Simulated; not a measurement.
## Single-point calculation, with input and output: GeBH5Cl

The run: single-point calculation of GeBH5Cl, multiplicity 2. Method and program: UKS PBE0-D4/def2-TZVPP.

The geometry is the product side of a reaction. The geometry comes from this level: PBE0-D4/def2-TZVP.

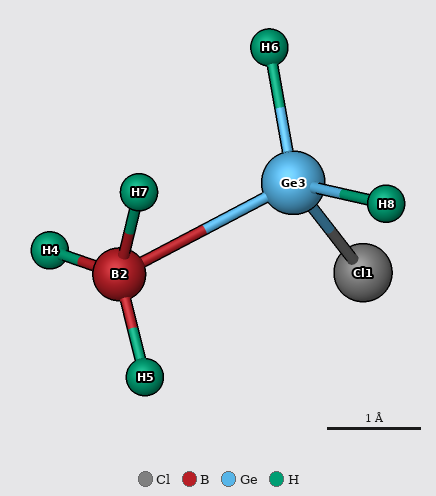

The structure (ball-and-stick view, seen at a tilt; atoms are numbered from 1 in the order of the input). Sticks mark near contacts. Bond lengths as drawn: B–Ge 2.19 Å, B–H 1.19 to 1.24 Å, Cl–Ge 2.15 Å and Ge–H 1.53 Å.

Results in brief:

- outcome: converged
- total energy: −69786.2652 eV
- mean-field energy: −69786.1395 eV
- dispersion energy: −0.1256 eV
- ⟨S²⟩: 0.754
- SCF solution under orbital rotations: stable
- HOMO (either spin): −7.50 eV
- LUMO (either spin): −4.37 eV
- hardware: 8 threads of AMD EPYC, 31 GiB of memory available, shared host
- wall time: 1.2 s (CPU time 6.2 s)
- peak memory: 0.6 GiB

Input:
```yaml
crystal:
  periodic: [false, false, false]
  atoms:
    - {symbol: Cl, position_ang: [-0.758374, -1.494287, 1.874461]}
    - {symbol: B, position_ang: [-0.608157, 0.371452, -1.047977]}
    - {symbol: Ge, position_ang: [0.532651, -0.208081, 0.727281]}
    - {symbol: H, position_ang: [-0.762120, -0.623395, -1.689456]}
    - {symbol: H, position_ang: [-1.511745, 1.048740, -0.660948]}
    - {symbol: H, position_ang: [1.760686, -1.025775, 0.312184]}
    - {symbol: H, position_ang: [0.511064, 0.900535, -1.092424]}
    - {symbol: H, position_ang: [0.835795, 1.030910, 1.576981]}
basis:
  gaussian: {orbitals: def2-TZVPP}
magnetization: {spin_polarized: true, initial_magnetization: 1}
hamiltonian: {xc: pbe0, dispersion: d4}
output: {orbitals: {seedname: orbitals}}
```

Run as:
```bash
dft run in.yaml --threads 8 --pin off --events-out ev --progress --plain --max-ram 19148MiB
```

What the program printed:
```
Functional definition: PBE0
  name "PBE0"
  cite "Adamo & Barone, J. Chem. Phys. 110, 6158 (1999) doi:10.1063/1.478522"
  cite "Perdew, Burke & Ernzerhof, Phys. Rev. Lett. 77, 3865 (1996) doi:10.1103/PhysRevLett.77.3865"
  parent pbe
  parameter a = 0.25
  parameter kappa = 0.804
  parameter beta = 0.06672455060314922
  exchange = (1 - a)*pbe_x(kappa = kappa, mu = beta*pi^2/3) + a*exact_x
  correlation = pbe_c(beta = beta)
1190 factors; their error is unknown
mean field evaluation 1: about -69782.8585 eV, gradient 2.3e1 eV
mean field evaluation 2: about -69782.8807 eV, gradient 2.5e1 eV
mean field evaluation 4: about -69785.8297 eV, gradient 1.2e0 eV
mean field evaluation 8: about -69785.8400 eV, gradient 5.7e-2 eV
mean field evaluation 16: about -69786.1395 eV, gradient 1.4e-4 eV
mean field -69786.13949306 eV, -2564.5933236257 hartree, gradient 3.5e-5 eV, S^2 0.754106; 0 other end points of the search recorded, 0 dependent functions left out
reference -69786.13952658 eV, -2564.5933248576 hartree; 30, 29 occupied and 161, 162 virtual orbitals, 1190 factors
Total energy: -69786.26516837 eV, -2564.5979421080 hartree
```

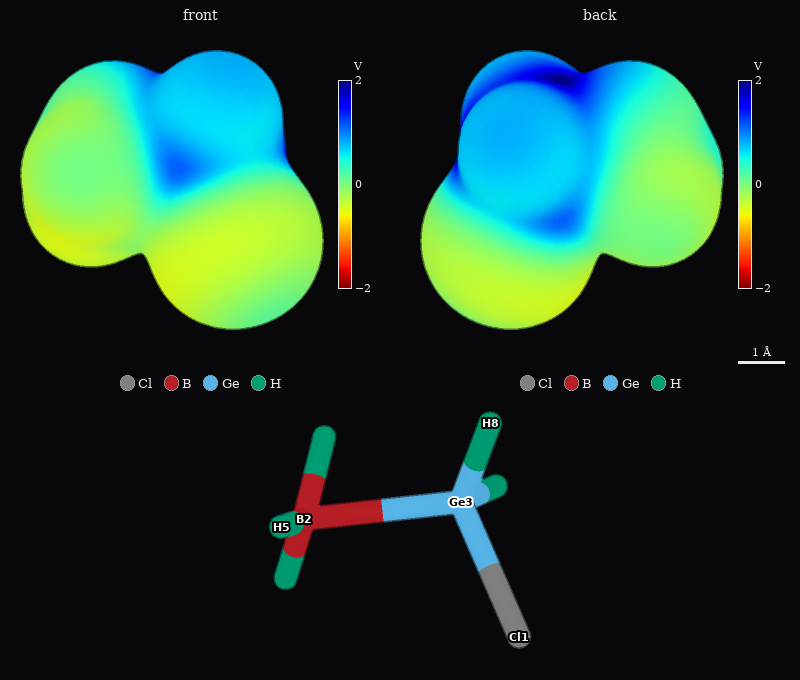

The electrostatic potential painted on the density surface at 0.002 e/bohr³, seen at a tilt and from behind; the colour scale runs from red (negative) to blue (positive). The bare structure is drawn below in the same view. A positive charge is drawn to the negative regions and a negative charge to the positive ones.

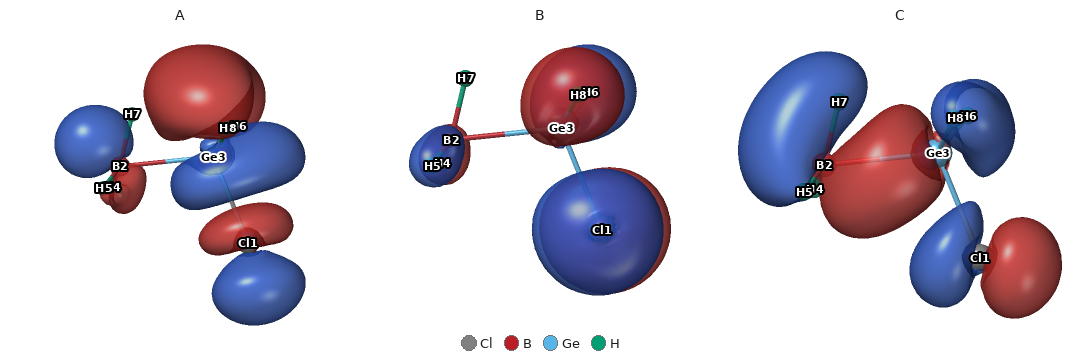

Three frontier orbitals at ±0.08 Å⁻³ᐟ² (blue and red are the two phases). B is the HOMO−1 (α) (−9.18 eV). C is the HOMO (α) (−7.50 eV). It lies mainly on B2 (35 %), Ge3 (30 %), Cl1 (20 %) and H7 (10 %). A is the LUMO (α) (−0.36 eV). Its weight (Hirshfeld) is mainly on Ge3 (45 %), Cl1 (25 %) and B2 (10 %). The HOMO–LUMO gap is 7.14 eV between the orbital energies.

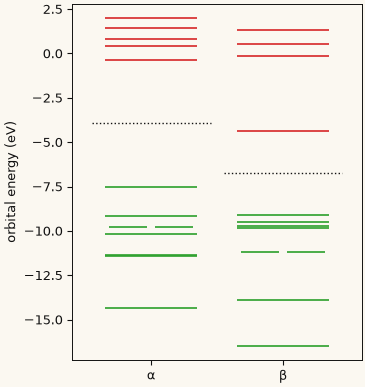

Orbital energies near the frontier for α and β spins; the dotted line parts filled from empty levels, and levels within 0.02 eV of each other stand side by side. α: highest filled −7.50 eV, lowest empty −0.36 eV, 7.14 eV apart; β: highest filled −9.11 eV, lowest empty −4.37 eV, 4.74 eV apart.
